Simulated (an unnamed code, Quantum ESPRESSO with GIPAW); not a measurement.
# How the field shapes the ⁴³Ca line of CaCl₂

CaCl₂ in the orthorhombic space group Pnnm. The magnetic shielding tensors come from a GIPAW calculation (PBEsol, Quantum ESPRESSO), after the atoms had been relaxed in the given cell. The field gradients at the nuclei come from a PBEsol calculation by the unnamed code on the same atoms. A straight line, fitted to 4 measured shifts of other solids with a scatter of 3.1 ppm, turns shielding into shift; the zero is Ca²⁺ in water. ⁴³Ca has spin 7/2. Drawn is its central transition under fast spinning, to second order in the quadrupolar coupling, with 0.25 ppm of broadening; dotted lines mark the isotropic shift.

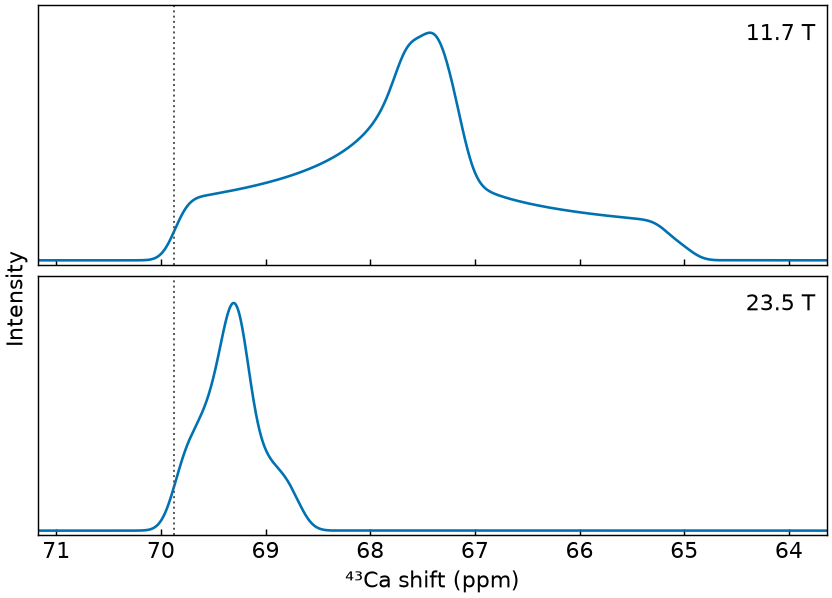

| site | neighbours | atoms in the computed cell | shift (ppm) | C_Q (MHz) | η |
| --- | --- | --- | --- | --- | --- |
| Ca | six Cl at 2.74 Å | 2 | 69.9 | 0.88 | 0.89 |

The steps and horns of the line aren't separate sites; they belong to crystallites turned differently against the field. The second-order effect pulls the line to the right of its isotropic position, the centre of gravity of Ca by 2.2 ppm at 11.7 T and by 0.5 ppm at 23.5 T. In ppm it falls with the square of the field, so the line also narrows by the same factor, 4.0.

Measured cost of this study's runs, whether or not they are used above (PBEsol, CaCl2, 6 atoms, k-mesh 3×3×4), on shared hosts:

| program | run | cutoff | hardware | wall time |
| --- | --- | --- | --- | --- |
| unnamed code | SCF and fields at the nuclei | 420 eV | 4 threads of Arm Neoverse V2 | 1.5 s |

Each time is that of one step. Some steps read the files of earlier runs, which need not all be listed here.

[This study's Quantum ESPRESSO runs used a patched development version (8.0dev).]
